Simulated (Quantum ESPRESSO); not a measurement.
# Infrared spectrum of ZnS from first principles

Wurtzite-2H (ZnS, space group P6₃mc, No. 186), with a = 3.784 Å and c = 6.209 Å. The modes were computed with PBEsol in Quantum ESPRESSO (a plane-wave cutoff of 1143 eV and 6 × 6 × 4 k-points), at the computed lattice constants. Each line is drawn with a width of 8 cm⁻¹, chosen for the plot; the lines are those of transverse modes, and the longitudinal ones of polar modes lie higher.

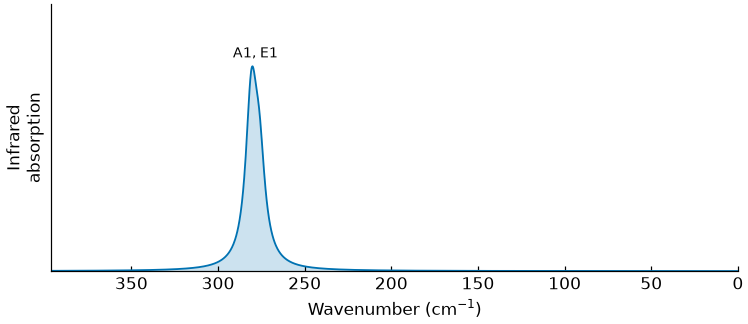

The primitive cell has four atoms, so there are 9 optical modes at the zone centre; they fall on six frequencies. In the infrared spectrum the E1 mode at 280.7 cm⁻¹ is the strongest.

| frequency (cm⁻¹) | modes | infrared (strongest = 100) |
| --- | --- | --- |
| 67.1 | 2 | 0 |
| 192.9 | 1 | 0 |
| 276.1 | 1 | 54 |
| 280.7 | 2 | 100 |
| 285.9 | 2 | 0 |
| 335.8 | 1 | 0 |

Wall times in the study that this comes from, which may hold more runs than are used here (PBEsol, ZnS, 4 atoms, k-mesh 6×6×4, cutoff 84 Ry), on shared hosts:

| program | run | hardware | wall time |
| --- | --- | --- | --- |
| Quantum ESPRESSO's pw.x | SCF | 4 MPI ranks of Arm Neoverse V1 | 28 s |
| Quantum ESPRESSO's ph.x | phonons by linear response | 4 MPI ranks of Arm Neoverse V1 | 25 min |
| Quantum ESPRESSO's dynmat.x | zone-centre modes, IR and Raman | 1 thread of Arm Neoverse V1 | 0.46 s |

Each time is that of one step. Some steps read the files of earlier runs, which need not all be listed here.

[This study's Quantum ESPRESSO runs used version 7.5.]
